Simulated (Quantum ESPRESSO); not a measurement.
# Monolayer HfNCl under biaxial strain: gap (PBEsol, Quantum ESPRESSO)

How does the gap of monolayer HfNCl follow an in-plane strain, and what is it for the row left out?

All values are computed: Quantum ESPRESSO 7.5, PBEsol, plane waves, scalar-relativistic unless marked; slabs or sheets with vacuum, the vacuum level from the planar mean of the electrostatic potential. Both in-plane vectors are scaled from the parent's lattice and the atoms relaxed.

| strain (%) | ionisation potential (eV) | affinity (eV) | gap (eV) | gap on the path |
| --- | --- | --- | --- | --- |
| -4 | 6.40 | 3.99 | 2.41 | indirect, from Γ to K |
| -3 | 6.46 | 4.07 | 2.39 | indirect, from Γ to K |
| -2 | ? | ? | ? | ? |
| -1 | 6.61 | 4.24 | 2.37 | indirect, from a point between K and Γ to K |
| +0 | 6.68 | 4.32 | 2.36 | indirect, from a point between K and Γ to K |
| +1 | 6.73 | 4.37 | 2.36 | nearly direct (the least direct gap, at K, is within 0.03 eV) |
| +2 | 6.71 | 4.42 | 2.29 | direct at K |
| +3 | 6.68 | 4.45 | 2.23 | direct at K |
| +4 | 6.66 | 4.47 | 2.19 | direct at K |

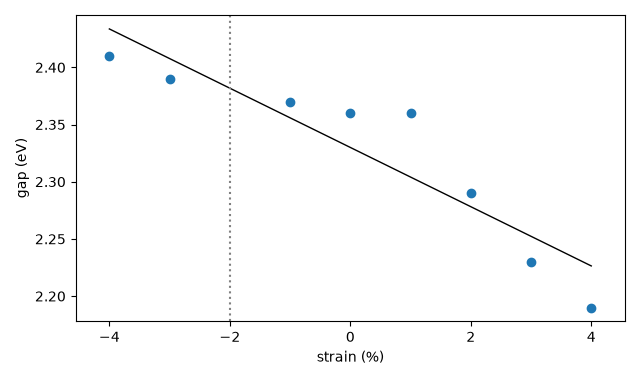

The shown rows (points), the fit (line) and the place of the withheld row (dotted).

**Fit.** A least-squares line through the shown values, as rounded, is gap = 2.33 − 0.0259 × strain (%); it misses them by 0.06 eV at most. The fit misses the rows by 0.03 eV on average, and their plain mean by 0.07 eV, so the fit does better. The band edges change their place in the zone along the series, which bends the curves. One line is then a poor summary.

**The withheld row.** The prediction is 2.33 − 0.0259 × (-2) = 2.38 eV. The run gave ionisation potential 6.54 eV, affinity 4.16 eV, gap 2.38 eV, gap on the path indirect, from Γ to K. The miss in gap is +0.00 eV, within the scatter of the fitted rows. The mean of the shown rows would have missed by +0.05 eV.

Kohn–Sham gaps are too small, so the affinities are too large and the ionisation potentials usually too small; differences between like compounds are more trustworthy than the values.

Wall times in the study that this comes from, which may hold more runs than are used here (HfNCl, 6 atoms, cutoff 544.2 eV), on shared hosts:

| program | run | level | k-mesh | hardware | runs | wall time |
| --- | --- | --- | --- | --- | --- | --- |
| Quantum ESPRESSO's pw.x | relaxation of atoms | PBEsol+D3(BJ) | 6×6×1 | 4 MPI ranks of Intel Xeon at 2.70GHz | 8 | 3.1 to 4.7 min each |
| Quantum ESPRESSO's pw.x | SCF | PBEsol | 12×12×1 | 4 MPI ranks of Intel Xeon at 2.70GHz | 8 | 58 s to 1.8 min each |
| Quantum ESPRESSO's pp.x and average.x | post-processing | PBEsol | 12×12×1 | 1 thread of Intel Xeon at 2.70GHz | 8 | 4.2 to 6.3 s each |
| Quantum ESPRESSO's pw.x | bands at fixed density | PBEsol | – | 4 MPI ranks of Intel Xeon at 2.70GHz | 8 | 43 to 78 s each |
| Quantum ESPRESSO's pw.x | relaxation of atoms | PBEsol+D3(BJ) | 6×6×1 | 4 MPI ranks of Arm Neoverse V2 | 1 | 2.3 min |
| Quantum ESPRESSO's pw.x | SCF | PBEsol | 12×12×1 | 4 MPI ranks of Arm Neoverse V2 | 1 | 53 s |
| Quantum ESPRESSO's pp.x and average.x | post-processing | PBEsol | 12×12×1 | 1 thread of Arm Neoverse V2 | 1 | 2.3 s |
| Quantum ESPRESSO's pw.x | bands at fixed density | PBEsol | – | 4 MPI ranks of Arm Neoverse V2 | 1 | 46 s |

Each time is that of one step. Some steps read the files of earlier runs, which need not all be listed here.
